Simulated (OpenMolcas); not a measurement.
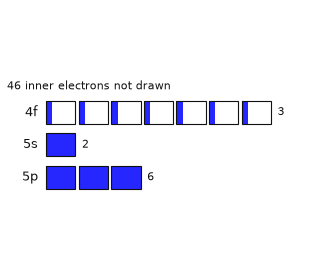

**Figure 1.** The outer shells of the leading configuration of the lowest level: a box for each of the 2l + 1 orbitals, shaded by the share of the shell that is filled, with the electron count at the right.

# Multiconfigurational calculation for Nd³⁺ (part 1 of 2)

Nd³⁺, among 12 point charges of −1.5 e at 2.74 Å, cuboctahedron (Oh), whose field is part of the energies. Computed at this level: state-averaged CASSCF, active space 3 electrons in the shell 4f, basis ANO-RCC-VDZP, DKH2 scalar Hamiltonian, spin-orbit coupling by RASSI with atomic mean-field integrals (OpenMolcas).

## Input file
```
&GATEWAY
Coord
1

Nd 0.0 0.0 0.0
Basis=ANO-RCC-VDZP
Group=XYZ
NoMove
AngMom=0.0 0.0 0.0
AMFI
XField
6 Angstrom 0
1.937473 1.937473 0.000000 -1.500000
1.937473 -1.937473 0.000000 -1.500000
0.000000 1.937473 1.937473 -1.500000
0.000000 1.937473 -1.937473 -1.500000
1.937473 0.000000 1.937473 -1.500000
1.937473 0.000000 -1.937473 -1.500000
&SEWARD
&RASSCF
FileOrb=start.orb
Symmetry=2
Spin=4
nActEl=3 0 0
Inactive=15 12
Ras2=0 7
CIRoot=35 35 1
SDav=35
CIMx=300
Iter=120 100
PrWF=0.3
OrbListing=Nothing
MaxOrb=0
>>> COPY $Project.JobIph JOB001
&RASSCF
FileOrb=start.orb
Symmetry=2
Spin=2
nActEl=3 0 0
Inactive=15 12
Ras2=0 7
CIRoot=112 112 1
SDav=112
CIMx=300
Iter=120 100
PrWF=0.3
OrbListing=Nothing
MaxOrb=0
CIOnly
>>> COPY $Project.JobIph JOB002
&RASSI
NrOfJobIphs=2 35 89
1 2 3 4 5 6 7 8 9 10 11 12 13 14 15 16 17 18 19 20 21 22 23 24 25 26 27
28 29 30 31 32 33 34 35
1 2 3 4 5 6 7 8 9 10 11 12 13 14 15 16 17 18 19 20 21 22 23 24 25 26 27
28 29 30 31 32 33 34 35 36 37 38 39 40 41 42 43 44 45 46 47 48 49 50 51
52 53 54 55 56 57 58 59 60 61 62 63 64 65 66 67 68 69 70 71 72 73 74 75
76 77 78 79 80 81 82 83 84 85 86 87 88 89
IphNames
JOB001
JOB002
EJob
SpinOrbit
DIPRint=1.0
SOCoupling=1000.0
Subsets=2
Property=9
'ANGMOM' 1 'ANGMOM' 2 'ANGMOM' 3 'MLTPL  1' 1 'MLTPL  1' 2 'MLTPL  1' 3
'AMFI' 1 'AMFI' 2 'AMFI' 3
SOProperty=3
'ANGMOM' 1 'ANGMOM' 2 'ANGMOM' 3
```

The file start.orb holds starting orbitals from an earlier step. A driver script formed the levels outside the program, from RASSI's spin-orbit matrix and the active-space energies, averaged over the components of each term or state.

Launched with:
```bash
OMP_NUM_THREADS=1 MOLCAS_MEM=2252 MOLCAS_PROJECT=a pymolcas a.inp > a.log  # once for each step of the input, in one work folder
```

## Log (extracts)
```
--- SEWARD ---
Basis set label: ND.ANO-RCC...7S6P4D2F1G.

      Electronic valence basis set:
      ------------------
      Associated Effective Charge  60.000000 au
      Associated Actual Charge     60.000000 au
      Nuclear Model: Point charge

      Shell  nPrim  nBasis  Cartesian Spherical Contaminant
         s      25       7        X
         p      22       6        X
         d      15       4                 X
         f      11       2                 X
         g       4       1                 X
                  Relativistic Douglas-Kroll-Hess integrals:
                    - DKH order of Hamiltonian: 2
                    - DKH order of Properties : 0
                  Atomic mean-field integrals
--- RASSCF ---
Wave function specifications:
      -----------------------------

      Number of closed shell electrons          54
      Number of electrons in active shells       3
      Max number of holes in RAS1 space          0
      Max nr of electrons in RAS3 space          0
      Number of inactive orbitals               27
      Number of active orbitals                  7
      Number of secondary orbitals              34
      Spin quantum number                      1.5
      State symmetry                             2
Orbital specifications:
      -----------------------

      Symmetry species                           1   2
                                                ag  au
      Frozen orbitals                            0   0
      Inactive orbitals                         15  12
      Active orbitals                            0   7
      RAS1 orbitals                              0   0
      RAS2 orbitals                              0   7
      RAS3 orbitals                              0   0
      Secondary orbitals                        21  13
      Deleted orbitals                           0   0
      Number of basis functions                 36  32
      Number of CSFs                            35
      Number of root(s) required                35
      Iter CI   SX   CI       RASSCF       Energy    max ROT     max BLB   max BLB  Level Ln srch  Step   QN
          iter iter root      energy       change     param      element    value   shift minimum  type update
 Nr of preliminary CI iterations:   1
      Total energies have been shifted. Add                -9000.00 au
        1   1    9    0  -625.00954586    0.00E+00  -8.16E-02   10  23 2 -2.04E-01*  0.31   0.00    SX    NO
        2   1    9    0  -625.09266972   -8.31E-02* -3.38E-02   14  27 1  6.74E-02*  0.57   0.00    SX    NO
        3   1    9    0  -625.10048625   -7.82E-03* -5.47E-03   10  23 2 -1.66E-02*  0.50   0.00    SX    NO
        4   1    8    0  -625.10108674   -6.00E-04* -2.87E-03   14  27 1  4.68E-03*  0.52   0.00    SX    NO
        5   1    7    0  -625.10114319   -5.64E-05*  6.42E-04   12  25 2 -1.58E-03*  0.52   0.90    QN   YES
        6   1    7    0  -625.10114904   -5.85E-06*  3.04E-04   11  21 2  4.21E-04*  0.52   1.25    QN   YES
        7   1    7    0  -625.10114940   -3.59E-07*  1.96E-04   11  24 2  3.97E-05   0.52   0.91    QN   YES
        8   1    6    0  -625.10114942   -1.84E-08* -4.20E-05   12  25 2  2.37E-05   0.52   0.82    QN   YES
        9   1    6    0  -625.10114942   -2.88E-09   7.92E-06   12  16 2 -1.23E-05   0.52   1.29    QN   YES
      Convergence after  9 iterations
       10   1    6    0  -625.10114942   -4.60E-10   7.92E-06   12  16 2 -3.62E-06   0.52   1.29    QN   YES
      Natural orbitals and occupation numbers for root  1
      sym 2:   0.814710   0.154916   0.742907   0.173603   0.036097   0.842672   0.235096
      Natural orbitals and occupation numbers for root  2
      sym 2:   0.847628   0.049164   0.300612   0.743654   0.208162   0.148464   0.702316
      Natural orbitals and occupation numbers for root  3
      sym 2:   0.741315   0.066360   0.829674   0.305509   0.194618   0.149537   0.712988
::    RASSCF root number  1 Total energy:  -9625.16799747
::    RASSCF root number  2 Total energy:  -9625.16799747
::    RASSCF root number  3 Total energy:  -9625.16799747
::    RASSCF root number  4 Total energy:  -9625.16783261
::    RASSCF root number  5 Total energy:  -9625.16780604
::    RASSCF root number  6 Total energy:  -9625.16780604
::    RASSCF root number  7 Total energy:  -9625.16780604
::    RASSCF root number  8 Total energy:  -9625.16763431
::    RASSCF root number  9 Total energy:  -9625.16763431
::    RASSCF root number 10 Total energy:  -9625.16741192
::    RASSCF root number 11 Total energy:  -9625.16741192
::    RASSCF root number 12 Total energy:  -9625.16741192
::    RASSCF root number 13 Total energy:  -9625.16719364
::    RASSCF root number 14 Total energy:  -9625.10128940
::    RASSCF root number 15 Total energy:  -9625.10128940
::    RASSCF root number 16 Total energy:  -9625.10128940
::    RASSCF root number 17 Total energy:  -9625.10127834
::    RASSCF root number 18 Total energy:  -9625.10115227
::    RASSCF root number 19 Total energy:  -9625.10096990
::    RASSCF root number 20 Total energy:  -9625.10096990
::    RASSCF root number 21 Total energy:  -9625.10096990
::    RASSCF root number 22 Total energy:  -9625.06382048
::    RASSCF root number 23 Total energy:  -9625.06333136
::    RASSCF root number 24 Total energy:  -9625.06333136
::    RASSCF root number 25 Total energy:  -9625.06333136
::    RASSCF root number 26 Total energy:  -9625.06297957
::    RASSCF root number 27 Total energy:  -9625.06297957
::    RASSCF root number 28 Total energy:  -9625.06278570
::    RASSCF root number 29 Total energy:  -9625.06278570
::    RASSCF root number 30 Total energy:  -9625.06278570
--- RASSCF ---
Wave function specifications:
      -----------------------------

      Number of closed shell electrons          54
      Number of electrons in active shells       3
      Max number of holes in RAS1 space          0
      Max nr of electrons in RAS3 space          0
      Number of inactive orbitals               27
      Number of active orbitals                  7
      Number of secondary orbitals              34
      Spin quantum number                      0.5
      State symmetry                             2
Orbital specifications:
      -----------------------

      Symmetry species                           1   2
                                                ag  au
      Frozen orbitals                            0   0
      Inactive orbitals                         15  12
      Active orbitals                            0   7
      RAS1 orbitals                              0   0
      RAS2 orbitals                              0   7
      RAS3 orbitals                              0   0
      Secondary orbitals                        21  13
      Deleted orbitals                           0   0
      Number of basis functions                 36  32
      Number of CSFs                           112
      Number of root(s) required               112
      Iter CI   SX   CI       RASSCF       Energy    max ROT     max BLB   max BLB  Level Ln srch  Step   QN
          iter iter root      energy       change     param      element    value   shift minimum  type update
 Nr of preliminary CI iterations:   1
        1   1    0    0 -9625.00052282    0.00E+00   0.00E+00   17  30 2 -6.33E-03*  0.00   0.00    SX    NO
      Natural orbitals and occupation numbers for root  1
      sym 2:   0.412077   0.402234   0.486022   0.451500   0.403899   0.430322   0.413945
      Natural orbitals and occupation numbers for root  2
      sym 2:   0.411905   0.406098   0.485456   0.397316   0.437824   0.414461   0.446940
      Natural orbitals and occupation numbers for root  3
      sym 2:   0.480800   0.400123   0.445524   0.395541   0.416327   0.414335   0.447350
::    RASSCF root number  1 Total energy:  -9625.10229225
::    RASSCF root number  2 Total energy:  -9625.10229225
::    RASSCF root number  3 Total energy:  -9625.10229225
::    RASSCF root number  4 Total energy:  -9625.10226448
::    RASSCF root number  5 Total energy:  -9625.10226448
::    RASSCF root number  6 Total energy:  -9625.10210706
::    RASSCF root number  7 Total energy:  -9625.10210706
::    RASSCF root number  8 Total energy:  -9625.10210706
::    RASSCF root number  9 Total energy:  -9625.10207363
::    RASSCF root number 10 Total energy:  -9625.10207363
::    RASSCF root number 11 Total energy:  -9625.10207363
::    RASSCF root number 12 Total energy:  -9625.08051888
::    RASSCF root number 13 Total energy:  -9625.08051888
::    RASSCF root number 14 Total energy:  -9625.08051888
::    RASSCF root number 15 Total energy:  -9625.08048820
::    RASSCF root number 16 Total energy:  -9625.08048820
::    RASSCF root number 17 Total energy:  -9625.08046289
::    RASSCF root number 18 Total energy:  -9625.08046289
::    RASSCF root number 19 Total energy:  -9625.08046289
::    RASSCF root number 20 Total energy:  -9625.08044349
::    RASSCF root number 21 Total energy:  -9625.06908160
::    RASSCF root number 22 Total energy:  -9625.06908160
::    RASSCF root number 23 Total energy:  -9625.06908160
::    RASSCF root number 24 Total energy:  -9625.06901586
::    RASSCF root number 25 Total energy:  -9625.06901586
::    RASSCF root number 26 Total energy:  -9625.06896251
::    RASSCF root number 27 Total energy:  -9625.06896251
::    RASSCF root number 28 Total energy:  -9625.06896251
::    RASSCF root number 29 Total energy:  -9625.06883752
::    RASSCF root number 30 Total energy:  -9625.06866804
```

(Continued in part 2.) Outcome of the run: converged.

Timing: the OpenMolcas run behind this needed 28 s of wall time on one thread of Arm Neoverse V2. The host was shared, so the time is rough.
